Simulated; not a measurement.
# Mn2Sb: parallel and opposed starts

A self-consistent run ends on one state, which hangs on the start. Several orders of Mn2Sb are therefore started and their energies compared.

Calculated with an electronic-structure code; PBEsol; plane-wave spin-polarised DFT, collinear, default PAW files, self-consistent single point.

## 1. Starting point

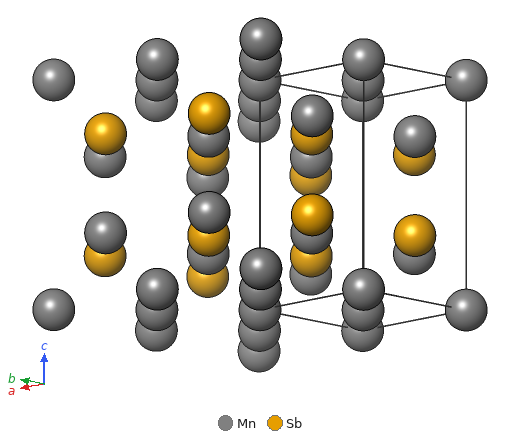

The cell as given, from a free direction (manganese grey, antimony orange). 2×2×1 cells are drawn. Some periodic images of atoms are drawn too.

## 2. Order 1, typed as ferro ++++

The density is converged from the given moments; the state reached depends on that start.

All moments start parallel, the simplest order.

The input, input.yaml:

```yaml
crystal:
  lattice:
    - [4.078, 0.0, 0.0]
    - [0.0, 4.078, 0.0]
    - [0.0, 0.0, 6.557]
  atoms:
    - { symbol: Mn, position: [0.0, 0.0, 0.0], spin: 3.5 }
    - { symbol: Mn, position: [0.5, 0.5, 0.0], spin: 3.5 }
    - { symbol: Mn, position: [0.5, 0.0, 0.2897], spin: 3.5 }
    - { symbol: Mn, position: [0.0, 0.5, 0.7103], spin: 3.5 }
    - { symbol: Sb, position: [0.5, 0.0, 0.7207] }
    - { symbol: Sb, position: [0.0, 0.5, 0.2793] }
magnetization:
  spin_polarized: true
kpoints:
  mp_grid: { grid: [10, 10, 6] }
hamiltonian:
  xc: pbesol
scf:
  occupations: { method: fermi_dirac, width: 0.15 }
  lower_state_search: "off"
checkpoint:
  write: ground.run
  compress: false
  write_wavefunctions: false
  write_every: 100000
```

The run is started by

```bash
$ dft run input.yaml --threads 8 --pin off --max-ram 15360MiB --backend cpu --events-out ev --progress --plain --runs-dir out
```

Numbers of over 12 decimals in the logs are rounded to 6 here.

What it wrote:

```text
band count auto-derived: 64 (N_el = 90.0; filled up to band 45; 63 by the electrons, moments and atoms)
Engine: dft, aarch64-unknown-linux-gnu
Pseudopotentials: kind: paw
Pseudopotential: Mn, paw, valence charge 15, recommended cutoff 420 eV (normal), Mn.paw
Pseudopotential: Sb, paw, valence charge 15, recommended cutoff 420 eV (normal), Sb.paw
Functional definition: PBEsol
  exchange = pbesol_x
  correlation = pbesol_c
Crystal: 6 atoms, lattice volume = 109.043 Å³
Basis set: ecut = 420 eV, 2117 PW (Γ)
Bands: 64, of which v1, the nominal top of the filled ones, is band 45 counted from 1 (44 counted from 0)
Symmetry: 16 space group operations
Space group: P4/nmm (ITA 129), of the structure as read, at distance tolerance 4.8e-5 Å
Magnetic group: BNS 129.411 (UNI 1071), of the structure as read, at distance tolerance 4.8e-5 Å
k-points: 84 of 600
Non-local potential: Mn, projectors of the file, l = 0: 3, l = 1: 2, l = 2: 3, l = 3: 1
Non-local potential: Sb, projectors of the file, l = 0: 2, l = 1: 2, l = 2: 2, l = 3: 2
PAW form: soft (Blöchl's): semilocal exchange-correlation on the pseudo side does not see the compensation charge
PAW frozen core: Mn, regenerated for the run's functional, and the local potential with it (the file was generated under x = pbe(κ = 0.804, μ = 0.219515), c = pbe(β = 0.066725))
PAW frozen core: Sb, regenerated for the run's functional, and the local potential with it (the file was generated under x = pbe(κ = 0.804, μ = 0.219515), c = pbe(β = 0.066725))
PAW one-centre angular grid: Mn, 590 points (default); XC on 64 Gauss nodes
PAW one-centre angular grid: Sb, 590 points (default); XC on 64 Gauss nodes
Initial density: superposition of atomic densities (chi_scale 0.1, normalization cell)
Starting moments: Σ|m| = 14 μB on 4 of 6 sites
Initial wavefunctions: pseudopotential atomic-orbital guess
Functional: x = pbesol(κ = 0.804, μ = 0.123457), c = pbesol(β = 0.046)
SCF iter   1: F=—  HF=-28291.498546 eV  |F-HF|=—  |Δ(HF+E_count)|=         —  Δρ=5.40e-2 (↑2.79e-2 ↓5.40e-2)  dr2=1.52e1  dr2_m=6.40e-1  M=12.490 μB ∫|m|=13.131 μB  β_m=0.30  ethr=3.10e-3  ⟨swp⟩=6.2  Hψ=40575  notcnv=0  defer=133
preconditioner: auto → Kerker (q_TF=auto, 2.642 Å⁻¹)  [metal: Δε(μ)=0.002 eV  Ē_g=15.617 eV  σ=0.150 eV  W_gap=0.00  n_scr=36 (ndim 8)  ℏωp=27.1 eV  f_vac=0.000  D(μ)=5.83/eV (n_scr^D=50)]
spin=Collinear: Kerker preconditioning applied to the charge; magnetization (m = ρ↑ − ρ↓) channel mixes plain (no charge-response kernel on spin).
SCF iter   2: F=—  HF=-28290.742395 eV  |F-HF|=—  |Δ(HF+E_count)|=   7.56e-1  Δρ=3.96e-2 (↑3.96e-2 ↓2.24e-2)  dr2=4.33e0  dr2_m=3.30e-1  M=12.316 μB ∫|m|=12.941 μB  β_m=0.30  ethr=3.10e-3  ⟨swp⟩=2.8  Hψ=16519  notcnv=0  defer=506
Mixer restart at iter 2: flushing history
spin-set hold released at iteration 2 (the charge has settled, or the pull on large starting moments outlasts its swing): the magnetisation degrees of freedom join the quasi-Newton model from the next iteration; the mixer history was flushed
SCF iter   3: F=—  HF=-28290.559198 eV  |F-HF|=—  |Δ(HF+E_count)|=   1.83e-1  Δρ=3.65e-2 (↑1.15e-2 ↓3.65e-2)  dr2=7.15e0  dr2_m=2.13e-1  M=12.610 μB ∫|m|=13.240 μB  β_m=0.28  ethr=3.10e-3  ⟨swp⟩=2.0  Hψ=14019  notcnv=0  defer=506
SCF iter   4: F=—  HF=-28290.317297 eV  |F-HF|=—  |Δ(HF+E_count)|=   2.42e-1  Δρ=1.92e-2 (↑1.92e-2 ↓1.33e-2)  dr2=1.85e0  dr2_m=1.60e-1  M=12.479 μB ∫|m|=13.120 μB  β_m=0.17  ethr=3.10e-3  ⟨swp⟩=2.1  Hψ=13559  notcnv=0  defer=484
SCF iter   5: F=—  HF=-28290.164783 eV  |F-HF|=—  |Δ(HF+E_count)|=   1.53e-1  Δρ=1.42e-2 (↑1.42e-2 ↓9.33e-3)  dr2=1.07e0  dr2_m=7.74e-2  M=12.485 μB ∫|m|=13.143 μB  β_m=0.35  ethr=2.06e-3  ⟨swp⟩=2.0  Hψ=12751  notcnv=0  defer=478
SCF iter   6: F=—  HF=-28289.980028 eV  |F-HF|=—  |Δ(HF+E_count)|=   1.85e-1  Δρ=3.96e-3 (↑3.96e-3 ↓2.03e-3)  dr2=8.02e-2  dr2_m=3.28e-3  M=12.498 μB ∫|m|=13.170 μB  β_m=0.44  ethr=1.19e-3  ⟨swp⟩=2.1  Hψ=15358  notcnv=0  defer=478
SCF iter   7: F=—  HF=-28289.966500 eV  |F-HF|=—  |Δ(HF+E_count)|=   1.35e-2  Δρ=1.80e-3 (↑1.80e-3 ↓1.45e-3)  dr2=2.17e-2  dr2_m=3.33e-4  M=12.532 μB ∫|m|=13.196 μB  β_m=0.55  ethr=8.91e-5  ⟨swp⟩=1.7  Hψ=13516  notcnv=0  defer=456
SCF iter   8: F=—  HF=-28289.964278 eV  |F-HF|=—  |Δ(HF+E_count)|=   2.22e-3  Δρ=1.27e-3 (↑1.27e-3 ↓6.55e-4)  dr2=6.66e-3  dr2_m=1.42e-4  M=12.545 μB ∫|m|=13.202 μB  β_m=0.72  ethr=2.41e-5  ⟨swp⟩=1.3  Hψ=10545  notcnv=0  defer=456
SCF iter   9: F=—  HF=-28289.963933 eV  |F-HF|=—  |Δ(HF+E_count)|=   3.45e-4  Δρ=3.39e-4 (↑2.98e-4 ↓3.39e-4)  dr2=2.63e-4  dr2_m=6.49e-5  M=12.539 μB ∫|m|=13.195 μB  β_m=0.85  ethr=7.40e-6  ⟨swp⟩=1.0  Hψ=10363  notcnv=0  defer=456
SCF iter  10: F=—  HF=-28289.963964 eV  |F-HF|=—  |Δ(HF+E_count)|=   3.08e-5  Δρ=3.57e-4 (↑2.21e-4 ↓3.57e-4)  dr2=4.49e-4  dr2_m=1.44e-5  M=12.535 μB ∫|m|=13.192 μB  β_m=0.85  ethr=2.92e-7  ⟨swp⟩=2.0  Hψ=13060  notcnv=0  defer=456
SCF iter  11: F=—  HF=-28289.963953 eV  |F-HF|=—  |Δ(HF+E_count)|=   1.15e-5  Δρ=1.47e-4 (↑1.47e-4 ↓8.17e-5)  dr2=6.11e-5  dr2_m=3.07e-6  M=12.540 μB ∫|m|=13.197 μB  β_m=0.93  ethr=2.92e-7  ⟨swp⟩=1.3  Hψ=10569  notcnv=0  defer=456
SCF iter  12: F=—  HF=-28289.963944 eV  |F-HF|=—  |Δ(HF+E_count)|=   8.35e-6  Δρ=6.06e-5 (↑6.06e-5 ↓2.09e-5)  dr2=6.14e-6  dr2_m=9.15e-7  M=12.540 μB ∫|m|=13.197 μB  β_m=0.96  ethr=6.79e-8  ⟨swp⟩=1.0  Hψ=10447  notcnv=0  defer=456
SCF iter  13: F=—  HF=-28289.963944 eV  |F-HF|=—  |Δ(HF+E_count)|=   4.88e-8  Δρ=2.17e-5 (↑2.17e-5 ↓1.98e-5)  dr2=1.48e-6  dr2_m=1.43e-7  M=12.541 μB ∫|m|=13.198 μB  β_m=0.91  ethr=6.82e-9  ⟨swp⟩=1.5  Hψ=10593  notcnv=0  defer=456
SCF iter  14: F=—  HF=-28289.963944 eV  |F-HF|=—  |Δ(HF+E_count)|=   2.62e-8  Δρ=1.56e-5 (↑1.56e-5 ↓3.52e-6)  dr2=3.79e-7  dr2_m=4.45e-8  M=12.541 μB ∫|m|=13.199 μB  β_m=0.82  ethr=1.64e-9  ⟨swp⟩=1.7  Hψ=11654  notcnv=0  defer=456
iter 15 met the thresholds in force, and the SCF goes on: an eigenvalue changes by 0.95 meV, over its tolerance of 0.50 meV (output.eigenvalues, Limitations)
SCF iter  15: F=-28289.963944 eV  HF=-28289.963944 eV  |F-HF|=7.89e-8  |Δ(HF+E_count)|=   2.49e-8  Δρ=6.25e-6 (↑6.25e-6 ↓3.25e-6)  dr2=8.39e-8  dr2_m=3.15e-9  M=12.541 μB ∫|m|=13.199 μB  β_m=0.69  ethr=1.11e-10  ⟨swp⟩=3.0  Hψ=21367  notcnv=0
SCF iter  16: F=-28289.963944 eV  HF=-28289.963944 eV  |F-HF|=6.89e-9  |Δ(HF+E_count)|=   1.35e-8  Δρ=1.44e-6 (↑1.44e-6 ↓1.05e-6)  dr2=8.56e-9  dr2_m=8.92e-11  M=12.541 μB ∫|m|=13.199 μB  ethr=9.32e-11  ⟨swp⟩=1.0  Hψ=23841  notcnv=0
SCF 1 converged in 16 iterations: F = -28289.963944 eV  dr2 = 8.56e-9
  greatest PAW one-centre occupation: 1.002 electrons in one spin orbital (limit 2), on the Mn atom at site 3 (counted from 0), in its partial waves of l = 1
SCF converged after 16 iterations
an eigenvalue changed by more than its tolerance at an iteration that met the thresholds in force, so the SCF went on 1 time: the last check found none over its tolerance
Magnetization: 12.5415 μB (51.2707 up, 38.7293 down)
Absolute magnetization: 13.2056 μB (∫|ρ↑−ρ↓|, with the PAW one-centre terms)
Spin contamination: 0.2863 ħ² per cell (⟨S²⟩ above its minimum at these occupations)
Per-site moments (μB) at R_I (Å): [(2.652631, 1.130539), (2.652631, 1.130539), (3.571215, 1.149526), (3.571215, 1.149526), (-0.089097, 1.130539), (-0.089097, 1.130539)]
Free energy (F): -28289.963944 eV
Harris-Foulkes:  -28289.963944 eV  (|F-HF|=6.89e-9)
Internal energy: -28289.527517 eV  (E = F + TS)
E sigma→0 (E₀):  -28289.745731 eV
Entropy (-TS):   -0.436427 eV (-72.738 meV/atom)
Fermi energy:    13.548770 eV
--- Per-component energies (eV) ---
  E_band       = -1250.605643
  E_kinetic    = 1630.942662
  E_local      = -11509.355757  (includes V_loc(G=0)·N_el)
  E_nonlocal   = 1725.636537
  E_hartree    = 4940.490791
  E_xc         = -721.584633
  E_vxc        = -767.341205  (∫ρ·V_xc dr)
  E_paw        = -14100.608810  (= ΣΔE_a)
  E_vpaw       = -2211.472542  (= ΣTr[D̂ρ^β])
  E_aug_tail   = -0.000042  (compensation charges beyond the density's cutoff)
  E_ewald      = -10256.390580
  E_core_change = 1.342315  (= ΣΔE_core)
  E_smearing   = -0.436427  (= −TS)
  E_closure    = -0.000000  (closes the sum)
  Σ components = -28289.963944   (vs F -28289.963944, Δ=0.00e0)
```

The job ended after 14 s (8 threads of Arm Neoverse V2, shared host; peak memory 1.1 GiB; 1.7 min of CPU time).

The column dr2 measures how far the density is from self-consistency, as an energy; F and HF (Harris–Foulkes) agree once it is small.

Site moment by atom:

```tsv
atom	site moment (μB)
Mn1	2.65
Mn2	2.65
Mn3	3.57
Mn4	3.57
Sb5	-0.09
Sb6	-0.09
```

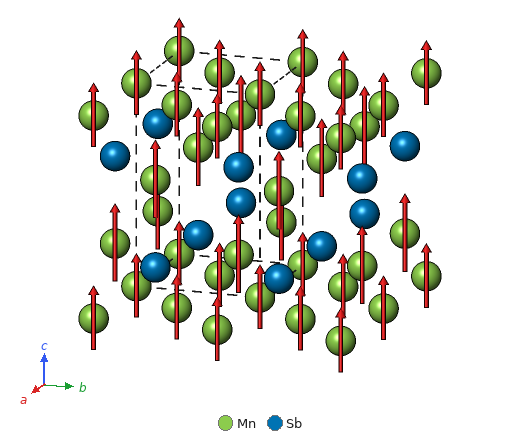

Site moment as arrows, the longest 3.57 μB. Up and down stand for the sign. Arrows give size and sign along the axis of quantisation, drawn up and down the page. 2×2×1 cells are drawn. Some periodic images of atoms are drawn too.

The run ends ferromagnetic, with moments up to 3.57 μB.

## 3. Start 2: antiferro ++−−

Now an order with opposed moments, at the same cutoff and smearing.

input.yaml, the sections that differ from step 2:

```yaml
crystal:
  lattice:
    - [4.078, 0.0, 0.0]
    - [0.0, 4.078, 0.0]
    - [0.0, 0.0, 6.557]
  atoms:
    - { symbol: Mn, position: [0.0, 0.0, 0.0], spin: 3.5 }
    - { symbol: Mn, position: [0.5, 0.5, 0.0], spin: 3.5 }
    - { symbol: Mn, position: [0.5, 0.0, 0.2897], spin: -3.5 }
    - { symbol: Mn, position: [0.0, 0.5, 0.7103], spin: -3.5 }
    - { symbol: Sb, position: [0.5, 0.0, 0.7207] }
    - { symbol: Sb, position: [0.0, 0.5, 0.2793] }
output:
  write_density: true
  write_potential: true
  elf: true
  volumetric_format: npy
# magnetization, kpoints, hamiltonian, scf, checkpoint: as in step 2
```

What it wrote:

```text
[...]
Crystal: 6 atoms, lattice volume = 109.043 Å³
Basis set: ecut = 420 eV, 2117 PW (Γ)
Bands: 64, of which v1, the nominal top of the filled ones, is band 45 counted from 1 (44 counted from 0)
Symmetry: 16 space group operations
[...]
k-points: 84 of 600
[...]
Starting moments: Σ|m| = 14 μB on 4 of 6 sites
Starting magnetic order: compensated ferrimagnet; no operation exchanges its spin sublattices
[...]
SCF iter   1: F=—  HF=-28291.576026 eV  |F-HF|=—  |Δ(HF+E_count)|=         —  Δρ=5.68e-2 (↑2.62e-2 ↓5.68e-2)  dr2=1.46e1  dr2_m=8.12e-1  M=-2.003 μB ∫|m|=13.386 μB  β_m=0.30  ethr=3.10e-3  ⟨swp⟩=5.4  Hψ=40338  notcnv=0  defer=253
[...]
SCF iter  16: F=-28290.332864 eV  HF=-28290.332864 eV  |F-HF|=5.28e-8  |Δ(HF+E_count)|=   9.39e-8  Δρ=6.82e-6 (↑6.82e-6 ↓2.01e-6)  dr2=5.92e-8  dr2_m=1.30e-8  M=-2.400 μB ∫|m|=13.416 μB  ethr=1.11e-10  ⟨swp⟩=8.4  Hψ=35852  notcnv=0
SCF 1 converged in 16 iterations: F = -28290.332864 eV  dr2 = 5.92e-8
[...]
SCF converged after 16 iterations
Magnetization: -2.3996 μB (43.8002 up, 46.1998 down)
Absolute magnetization: 13.4239 μB (∫|ρ↑−ρ↓|, with the PAW one-centre terms)
[...]
Per-site moments (μB) at R_I (Å): [(2.622379, 1.130539), (2.622379, 1.130539), (-3.706312, 1.149526), (-3.706312, 1.149526), (-0.018683, 1.130539), (-0.018683, 1.130539)]
Free energy (F): -28290.332864 eV
[...]
Internal energy: -28289.962047 eV  (E = F + TS)
E sigma→0 (E₀):  -28290.147455 eV
Entropy (-TS):   -0.370816 eV (-61.803 meV/atom)
Fermi energy:    13.598560 eV
[...]
--- Band table (eV; the first three rows and the last of 168) ---
  k-point 0 ↑: bands = [... 41 lower, 13.4362, 13.5017, 13.8130, 13.8130, 13.9330, 14.2029, 14.2621, 14.2718, ... 15 higher]
  k-point 1 ↑: bands = [... 41 lower, 13.2862, 13.5017, 13.6360, 13.6360, 14.0472, 14.1807, 14.3531, 14.4010, ... 15 higher]
  k-point 2 ↑: bands = [... 41 lower, 13.0679, 13.3103, 13.3103, 13.5017, 14.1175, 14.1918, 14.4159, 14.6240, ... 15 higher]
  k-point 83 ↓: bands = [... 41 lower, 11.5247, 11.7090, 11.7090, 12.3259, 12.3259, 13.0985, 13.0985, 14.5397, ... 15 higher]
```

Run time: 16 s. Hardware: 8 threads; peak memory 1.2 GiB; 1.9 min of CPU time.

Site moment by atom:

```tsv
atom	site moment (μB)
Mn1	2.62
Mn2	2.62
Mn3	-3.71
Mn4	-3.71
Sb5	-0.02
Sb6	-0.02
```

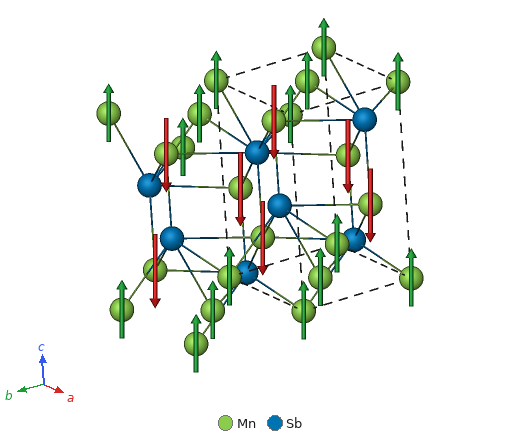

Site moment as arrows, the longest 3.71 μB. Up and down stand for the sign. Arrows give size and sign along the axis of quantisation, drawn up and down the page. The two directions have two colours. 1×2×1 cells are drawn. Some periodic images of atoms are drawn too.

The run ends ferrimagnetic, with moments up to 3.71 μB, 61.5 meV an atom below the first run in free energy.

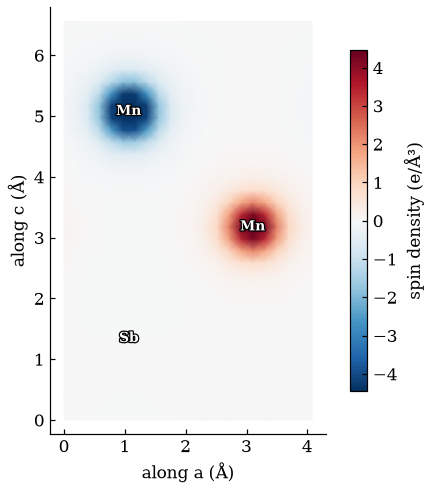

Spin density in the ac plane at fractional y = 0.000, with atoms of Mn and Sb within 0.2 Å of it. The map starts off the cell's origin, so that atoms lie inside it.

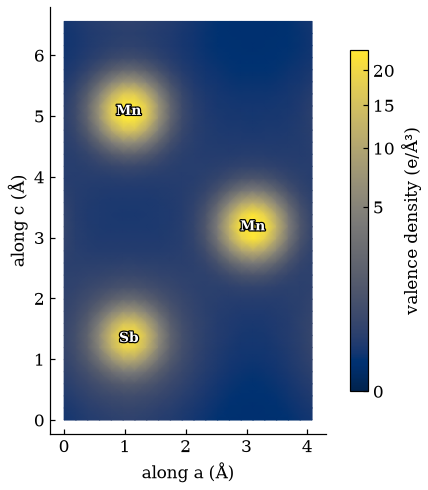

Valence density in the ac plane at fractional y = 0.000, with atoms of Mn and Sb within 0.2 Å of it. It is the smooth field of the valence electrons, not physical close to the nuclei. The map starts off the cell's origin, so that atoms lie inside it. The colour scale is stretched toward low values.

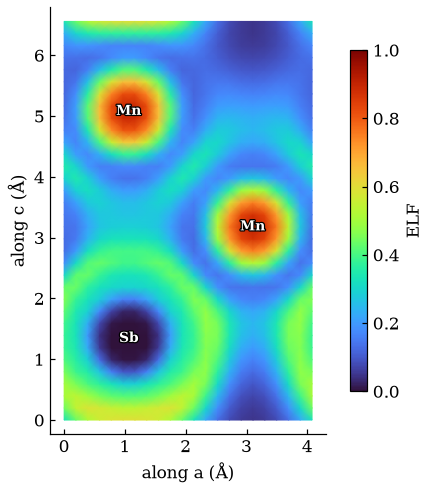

ELF in the ac plane at fractional y = 0.000, with atoms of Mn and Sb within 0.2 Å of it. It is the smooth field of the valence electrons, not physical close to the nuclei. The map starts off the cell's origin, so that atoms lie inside it.

## 4. Start 3: antiferro +−+−

The density is converged from the given moments; the state reached depends on that start.

input.yaml, the sections that differ from step 3:

```yaml
crystal:
  lattice:
    - [4.078, 0.0, 0.0]
    - [0.0, 4.078, 0.0]
    - [0.0, 0.0, 6.557]
  atoms:
    - { symbol: Mn, position: [0.0, 0.0, 0.0], spin: 3.5 }
    - { symbol: Mn, position: [0.5, 0.5, 0.0], spin: -3.5 }
    - { symbol: Mn, position: [0.5, 0.0, 0.2897], spin: 3.5 }
    - { symbol: Mn, position: [0.0, 0.5, 0.7103], spin: -3.5 }
    - { symbol: Sb, position: [0.5, 0.0, 0.7207] }
    - { symbol: Sb, position: [0.0, 0.5, 0.2793] }
# magnetization, kpoints, hamiltonian, scf, checkpoint: as in step 3
# output: removed
```

What it wrote:

```text
[...]
Crystal: 6 atoms, lattice volume = 109.043 Å³
Basis set: ecut = 420 eV, 2117 PW (Γ)
Bands: 64, of which v1, the nominal top of the filled ones, is band 45 counted from 1 (44 counted from 0)
Symmetry: 4 space group operations
[...]
k-points: 144 of 600 (time reversal used)
[...]
Starting moments: Σ|m| = 14 μB on 4 of 6 sites
[...]
Per-site moments (μB) at R_I (Å): [(2.687920, 1.130539), (-2.687906, 1.130539), (3.586362, 1.149526), (-3.586364, 1.149526), (-0.000545187, 1.130539), (0.000544141, 1.130539)]
Free energy (F): -28290.052843 eV
[...]
Internal energy: -28289.578321 eV  (E = F + TS)
E sigma→0 (E₀):  -28289.815582 eV
Entropy (-TS):   -0.474522 eV (-79.087 meV/atom)
Fermi energy:    13.659131 eV
[...]
[key lines of the parts left out:]
SCF converged after 21 iterations
Magnetization: 0.0000 μB (45.0000 up, 45.0000 down)
```

Wall time 42 s (8 threads); peak memory 1.6 GiB; 5.5 min of CPU time.

Site moment by atom:

```tsv
atom	site moment (μB)
Mn1	2.69
Mn2	-2.69
Mn3	3.59
Mn4	-3.59
Sb5	0.00
Sb6	0.00
```

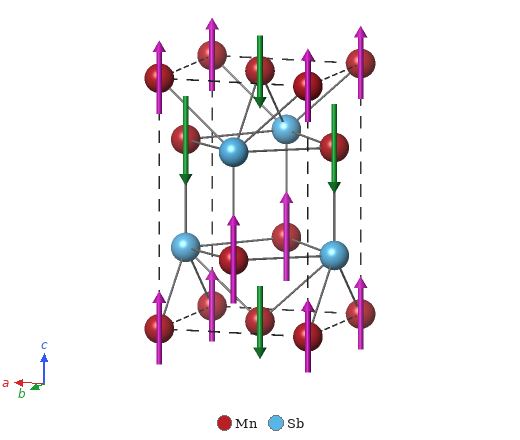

Site moment as arrows, the longest 3.59 μB. Up and down stand for the sign. Arrows give size and sign along the axis of quantisation, drawn up and down the page. The two directions have two colours. Some periodic images of atoms are drawn too.

The run ends antiferromagnetic, with moments up to 3.59 μB, 14.8 meV an atom below the first run in free energy.

## 5. Start 4: antiferro q=(1/2,1/2,0) +−+−+−+−

Wavevectors q are in fractions of the reciprocal vectors of the first cell as typed.

This order needs a doubled cell of 12 atoms.

input.yaml, the sections that differ from step 4:

```yaml
crystal:
  lattice:
    - [8.156, 0.0, 0.0]
    - [4.078, 4.078, 0.0]
    - [0.0, 0.0, 6.557]
  atoms:
    - { symbol: Mn, position: [0.0, 0.0, 0.0], spin: 3.5 }
    - { symbol: Mn, position: [0.5, 0.0, 0.0], spin: -3.5 }
    - { symbol: Mn, position: [0.0, 0.5, 0.0], spin: 3.5 }
    - { symbol: Mn, position: [0.5, 0.5, 0.0], spin: -3.5 }
    - { symbol: Mn, position: [0.25, 0.0, 0.2897], spin: 3.5 }
    - { symbol: Mn, position: [0.75, 0.0, 0.2897], spin: -3.5 }
    - { symbol: Mn, position: [0.75, 0.5, 0.7103], spin: 3.5 }
    - { symbol: Mn, position: [0.25, 0.5, 0.7103], spin: -3.5 }
    - { symbol: Sb, position: [0.25, 0.0, 0.7207] }
    - { symbol: Sb, position: [0.75, 0.0, 0.7207] }
    - { symbol: Sb, position: [0.75, 0.5, 0.2793] }
    - { symbol: Sb, position: [0.25, 0.5, 0.2793] }
kpoints:
  mp_grid: { grid: [5, 10, 6] }
# magnetization, hamiltonian, scf, checkpoint: as in step 4
```

What it wrote:

```text
[...]
Crystal: 12 atoms, lattice volume = 218.087 Å³
Basis set: ecut = 420 eV, 4305 PW (Γ)
Bands: 127, of which v1, the nominal top of the filled ones, is band 90 counted from 1 (89 counted from 0)
Symmetry: 4 space group operations
[...]
k-points: 96 of 300
[...]
Starting moments: Σ|m| = 28 μB on 8 of 12 sites
[...]
Free energy (F): -56579.955569 eV
[...]
Internal energy: -56578.994031 eV  (E = F + TS)
E sigma→0 (E₀):  -56579.474800 eV
Entropy (-TS):   -0.961538 eV (-80.128 meV/atom)
Fermi energy:    13.596683 eV
[...]
[key lines of the parts left out:]
SCF converged after 17 iterations
Magnetization: 0.0000 μB (90.0000 up, 90.0000 down)
```

It took 34 s on 8 threads; peak memory 3.4 GiB.

The run ends antiferromagnetic, with moments up to 3.60 μB, 2.31 meV an atom below the first run in free energy.

(Continued in part 2 of 2.)

[Logs and program files are shortened in this print: banners, set-up blocks, solver, clock and traceback lines can be left out without a mark of their own.]

[Logs are printed without paths, hosts, clocks, repeated set-up lines and the standing remarks that a program may print on its own settings, such as how far it seeks lower states.]

[Hosts, paths, dates, database ids (printed as entryN), source tags and the programs' standing remarks are cut or masked in the printed files.]

[Where a cell is said to come from a database of computed structures, the database is the Materials Project.]
